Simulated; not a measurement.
Run report: Li, single-point calculation

- system: Li (I-43d, 8 atoms in the cell)
- method: DFT PBE, scalar-relativistic, plane waves, PAW, no spin polarisation

The structure derives from a Materials Project entry. Figures and captions count atoms from 1; the log counts them from 0 in places.

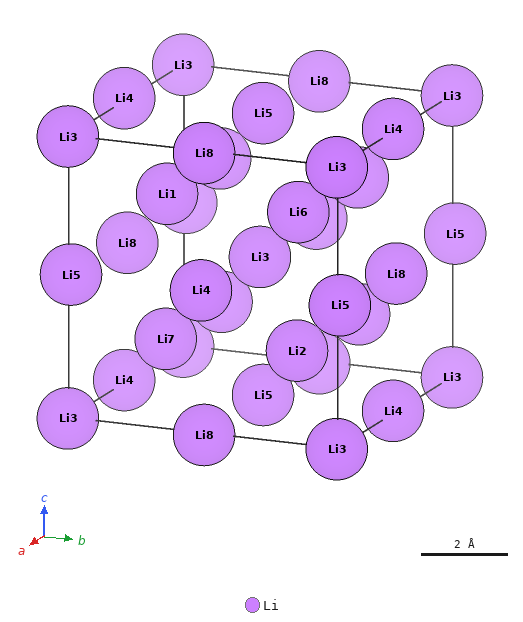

*The structure as given in the input (spheres-only view of the cell 2 times as large as that of the calculation, set on its symmetry axes, seen slightly off an axis; atoms are numbered from 1 in the order of the input).*

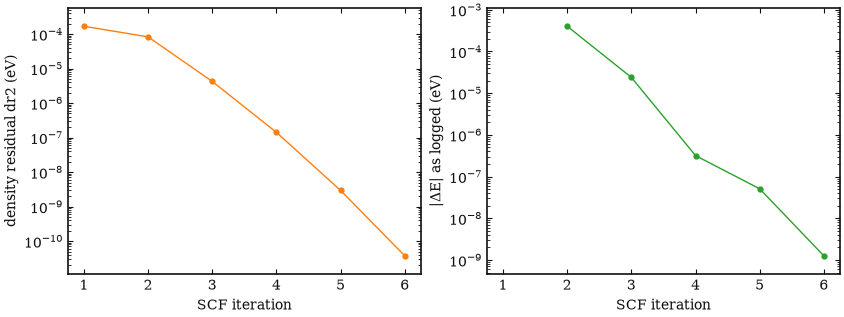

*Convergence of the self-consistent field: density residual dr2 and size of the energy change against the SCF iteration.*

The residual falls at every step.

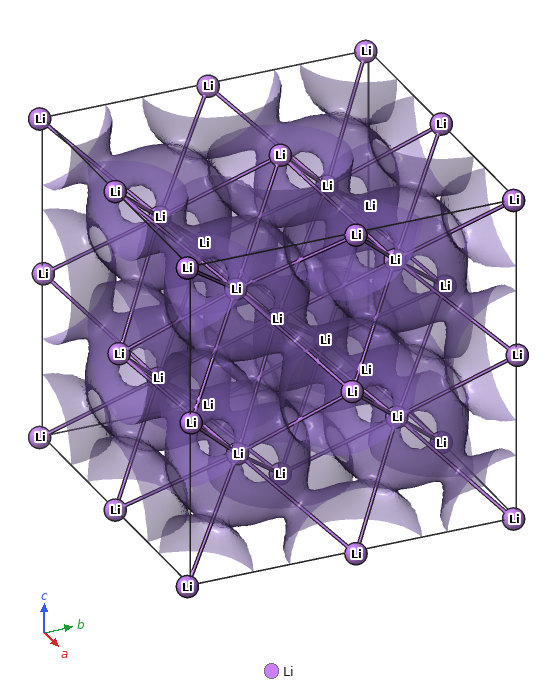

*Isosurface of the electron localisation function at 0.55 (purple), seen at an oblique angle. Only the valence region is drawn (cores and ρ < 0.01 e/Å³ removed). Sticks mark near contacts. The outline is the cell set on symmetry axes.*

The ELF exceeds this value in one network that runs through the whole crystal, counted in one cell of 16 atoms. The fields are those of the smooth PAW valence density.

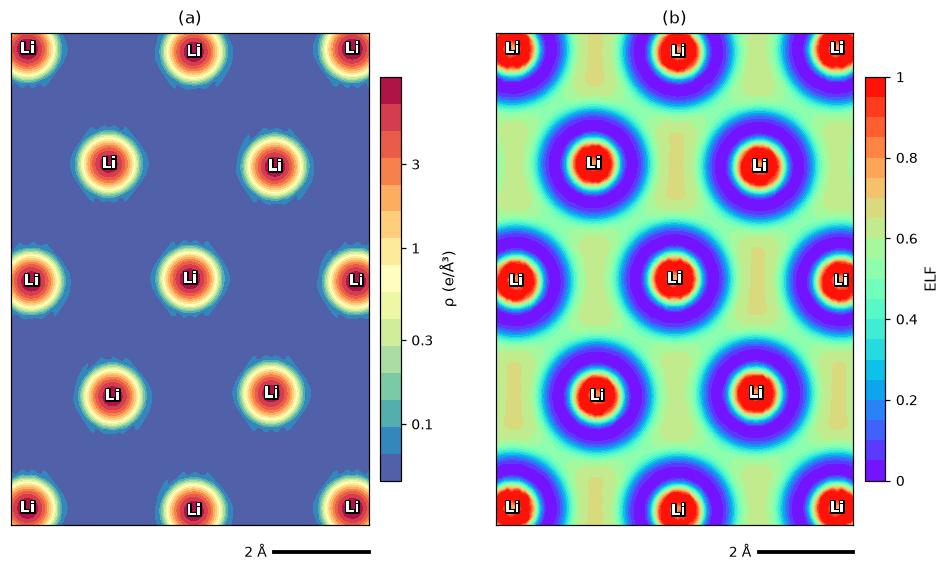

*(a) valence electron density; (b) electron localisation function on the (011) plane of the conventional cell.*

The section cuts through Li sites. Li–Li (2.97 Å): ρ is about 0.05 e/Å³ halfway; the ELF is about 0.50 at the midpoint, which marks nearly free electrons, as in a simple metal. Away from the nuclei the density in this plane falls to 0.05 e/Å³ at its lowest. The strong features right at Li lie inside the PAW spheres (semicore, d or f shells) and say nothing about bonding.

The input and output of the run follow.

### The input
```yaml
crystal:
  lattice:
    - [-3.4324001, 3.4324001, 3.4324001]
    - [3.4324001, -3.4324001, 3.4324001]
    - [3.4324001, 3.4324001, -3.4324001]
  atoms:
    - { symbol: Li, position: [0.01159943, 0.5, 0.0] }
    - { symbol: Li, position: [0.0, 0.01159943, 0.5] }
    - { symbol: Li, position: [0.98840057, 0.98840057, 0.98840057] }
    - { symbol: Li, position: [0.0, 0.51159943, 0.5] }
    - { symbol: Li, position: [0.51159943, 0.5, 0.0] }
    - { symbol: Li, position: [0.48840057, 0.48840057, 0.48840057] }
    - { symbol: Li, position: [0.5, 0.0, 0.01159943] }
    - { symbol: Li, position: [0.5, 0.0, 0.51159943] }
basis:
  ecutwfc: 500
  fft_grid_basis: typed
kpoints:
  mp_grid: { grid: [8, 8, 8] }
hamiltonian:
  xc: pbe
scf:
  occupations: { method: gaussian, width: 0.05 }
output:
  forces: true
  stress: true
  eigenvalues: true
  bader: true
  write_density: true
  volumetric_format: npy
  elf: true
```

Launched with:
```bash
dft run input.yaml --threads 2 --pin off --max-ram 5120MiB --backend cpu --events-out ev --progress --plain --runs-dir out
```

### What the program printed
```
Engine: dft, aarch64-unknown-linux-gnu
Pseudopotentials: kind: paw
Pseudopotential: Li, paw, valence charge 3, recommended cutoff 420 eV (normal), Li.paw
Functional definition: PBE
  parameter kappa = 0.804
  parameter beta = 0.06672455060314922
  exchange = pbe_x(kappa = kappa, mu = beta*pi^2/3)
  correlation = pbe_c(beta = beta)
Crystal: 8 atoms, lattice volume = 161.754 Å³
Basis set: ecut = 500 eV, 4093 PW (Γ), exchange–correlation on 90×90×90 points (8 copies of the dense FFT grid, shifted against one another)
Bands: 20, of which v1, the nominal top of the filled ones, is band 12 counted from 1 (11 counted from 0)
Symmetry: 24 space group operations
Space group: I-43d (ITA 220), of the structure as read, at distance tolerance 5.4e-5 Å
k-points: 29 of 512 (time reversal used)
Non-local potential: Li, projectors of the file, l = 0: 3, l = 1: 2, l = 2: 1
PAW form: soft (Blöchl's): semilocal exchange-correlation on the pseudo side does not see the compensation charge
PAW one-centre angular grid: Li, 110 points (default); XC on 64 Gauss nodes
Initial density: superposition of atomic densities (neutral atoms: chi_scale 0, normalization atom), corrected by the library's trained network
Initial wavefunctions: pseudopotential atomic-orbital guess
Functional: x = pbe(κ = 0.804, μ = 0.2195149727645171), c = pbe(β = 0.06672455060314922)
SCF iter   1: F=—  HF=-1637.495406 eV  |F-HF|=—  |Δ(HF+E_count)|=         —  Δρ=2.67e-4  dr2=1.69e-4  ethr=1.77e-3  ⟨swp⟩=5.4  Hψ=2506  notcnv=0  defer=2
preconditioner: auto → Kerker (q_TF=auto, 1.985 Å⁻¹)  [metal: Δε(μ)=0.035 eV  Ē_g=3.998 eV  σ=0.050 eV  W_gap=0.38  n_scr=18 (ndim 8)  ℏωp=8.3 eV  f_vac=0.000  D(μ)=5.09/eV (n_scr^D=42)]
SCF iter   2: F=—  HF=-1637.495003 eV  |F-HF|=—  |Δ(HF+E_count)|=   4.03e-4  Δρ=1.81e-4  dr2=8.31e-5  ethr=7.05e-7  ⟨swp⟩=2.4  Hψ=1097  notcnv=0  defer=12
SCF iter   3: F=—  HF=-1637.495027 eV  |F-HF|=—  |Δ(HF+E_count)|=   2.39e-5  Δρ=4.10e-5  dr2=4.24e-6  ethr=3.46e-7  ⟨swp⟩=1.0  Hψ=504  notcnv=0  defer=12
SCF iter   4: F=—  HF=-1637.495027 eV  |F-HF|=—  |Δ(HF+E_count)|=   3.19e-7  Δρ=1.08e-5  dr2=1.42e-7  ethr=1.77e-8  ⟨swp⟩=1.0  Hψ=504  notcnv=0  defer=12
iter 5 did not close the SCF: its close was put off for the readings that it lacked (scf_convergence_deferred on its scf_iter line)
SCF iter   5: F=-1637.495027 eV  HF=-1637.495027 eV  |F-HF|=2.03e-9  |Δ(HF+E_count)|=   5.10e-8  Δρ=1.53e-6  dr2=2.94e-9  ethr=5.92e-10  ⟨swp⟩=3.0  Hψ=866  notcnv=0  defer=12
SCF iter   6: F=-1637.495027 eV  HF=-1637.495027 eV  |F-HF|=8.64e-12  |Δ(HF+E_count)|=   1.26e-9  Δρ=1.37e-7  dr2=3.75e-11  ethr=1.22e-11  ⟨swp⟩=4.1  Hψ=2131  notcnv=0
SCF 1 converged in 6 iterations: F = -1637.495027 eV  dr2 = 3.75e-11
  greatest PAW one-centre occupation: 1.000 electrons in one spin orbital (limit 2), on the Li atom at site 7 (counted from 0), in its partial waves of l = 0
SCF converged after 6 iterations
Free energy (F): -1637.495027 eV
Harris-Foulkes:  -1637.495027 eV  (|F-HF|=8.64e-12)
Internal energy: -1637.488663 eV  (E = F + TS)
E sigma→0 (E₀):  -1637.491845 eV
Entropy (-TS):   -0.006364 eV (-0.795 meV/atom)
Fermi energy:    1.021075 eV
--- Per-component energies (eV) ---
  E_band       = -730.270181
  E_kinetic    = 169.673375
  E_local      = -1056.715816  (includes V_loc(G=0)·N_el)
  E_nonlocal   = -265.934305
  E_hartree    = 313.754336
  E_xc         = -80.568447
  E_vxc        = -103.713533  (∫ρ·V_xc dr)
  E_paw        = -168.098942  (= ΣΔE_a)
  E_vpaw       = -101.087871  (= ΣTr[D̂ρ^β])
  E_aug_tail   = -0.000829  (compensation charges beyond the density's cutoff)
  E_ewald      = -549.598035
  E_smearing   = -0.006364  (= −TS)
  E_closure    = -0.000000  (closes the sum)
  Σ components = -1637.495027   (vs F -1637.495027, Δ=0.00e0)
--- Forces (eV/Å), atoms counted from 1 ---
  atom   1  Li     0.00088863    -0.00088863    -0.00088863
  atom   2  Li    -0.00088863     0.00088863    -0.00088863
  atom   3  Li     0.00088863     0.00088863     0.00088863
  atom   4  Li    -0.00088863     0.00088863    -0.00088863
  atom   5  Li     0.00088863    -0.00088863    -0.00088863
  atom   6  Li     0.00088863     0.00088863     0.00088863
  atom   7  Li    -0.00088863    -0.00088863     0.00088863
  atom   8  Li    -0.00088863    -0.00088863     0.00088863
  max |Σ_I F_I| component: 4.66e-18 eV/Å
--- Stress (GPa, compression-positive) ---
        0.026570       0.000000      -0.000000
       -0.000000       0.026570       0.000000
       -0.000000       0.000000       0.026570
  P = ⅓ Tr σ = 0.0266 GPa (0.266 kbar)
--- Band table (eV; the first three rows and the last of 29) ---
  k-point 0: bands = ["-45.4802", "-45.4607", "-45.4607", "-45.4607", "-45.4606", "-45.4606", "-45.4606", "-45.4475", "-2.5460", "1.2785", "1.2785", "1.2802", "1.2802", "1.2802", "1.2853", "4.2542", "4.2542", "4.2542", "4.2763", "4.2763"]
  k-point 1: bands = ["-45.4795", "-45.4614", "-45.4608", "-45.4607", "-45.4606", "-45.4606", "-45.4601", "-45.4480", "-2.4718", "0.8602", "1.2150", "1.2164", "1.2469", "1.2480", "1.3798", "4.2945", "4.4343", "4.4418", "4.4437", "4.4560"]
  k-point 2: bands = ["-45.4773", "-45.4635", "-45.4608", "-45.4608", "-45.4605", "-45.4605", "-45.4587", "-45.4495", "-2.2491", "0.0721", "1.0986", "1.0993", "1.1536", "1.1542", "1.6711", "4.3646", "4.7095", "4.9070", "4.9301", "4.9351"]
  k-point 28: bands = ["-45.4623", "-45.4623", "-45.4623", "-45.4623", "-45.4623", "-45.4623", "-45.4591", "-45.4591", "-0.1250", "-0.1250", "-0.1250", "-0.1250", "-0.1250", "-0.1250", "4.4220", "4.4220", "4.4220", "4.4220", "4.4220", "4.4220"]
--- Bader charges: 8 sites ---
  site symbol  charge [e]  shift [e] shared [e]
     0     Li      0.7924     0.0005     0.0000
     1     Li      0.7924     0.0005     0.0000
     2     Li      0.7924     0.0005     0.0000
     3     Li      0.7924     0.0005     0.0000
     4     Li      0.7924     0.0005     0.0000
     5     Li      0.7924     0.0005     0.0000
     6     Li      0.7924     0.0005     0.0000
     7     Li      0.7924     0.0005     0.0000
  maxima off the nuclei: 72, with 6.3389 electrons
  on the straight line to a nucleus their density falls by 4.2e-2 to 4.4e-2 of itself; PAW files or a low cutoff
  can make one that falls by little (a run on other files and one at a higher cutoff tell): if they did, read the shared
  charge, to which what the maxima have on the atom's side is counted
  estimated error of the sums over rays = 1.7e-3 e
```

### Summary

- outcome: converged
- space group (tolerance 0.01 Å): I-43d (220)
- electrons treated: 24
- free energy: −1637.4950 eV
- Fermi energy: 1.021 eV
- gap on the k-point mesh: none (metallic)
- pressure: 0.03 GPa
- largest force (length of the vector): 0.002 eV/Å
- hardware: 2 threads of Arm Neoverse V2, 128 GiB of memory available, shared host
- wall time: 5.1 min (CPU time 10 min)
- peak memory: 0.46 GiB
